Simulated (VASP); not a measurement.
# Where the states of Au lie

Gold (Au) (space group Fm3̄m, No. 225); a = 4.081 Å. Computed with PBEsol in VASP (14 × 14 × 14 k-points). The cell was relaxed with PBEsol. Zero is the Fermi level.

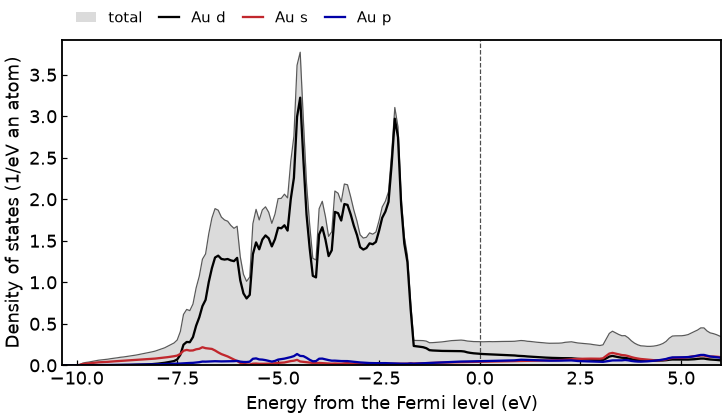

The density of states at the Fermi level is 0.28 per eV and atom. Free of electron–phonon enhancement, the electronic heat capacity that goes with it has γ = 0.67 mJ/(mol K²). From about −9.9 eV up to zero the filled states follow one another without a break and hold 11 electrons an atom; taken together they are mostly Au d (about 80 %). Shares are parts of the total, and like the curves by orbital they count only what lies inside spheres round the atoms. Spin–orbit coupling is left out; with Au in the crystal it would split and shift some of these bands.

Measured cost: 4.8 s on 2 MPI ranks of Intel Xeon 6975P-C (Granite Rapids), shared host (VASP, SCF and DOS, PBEsol, Au, 1 atom, k-mesh 14×14×14, cutoff 400 eV).
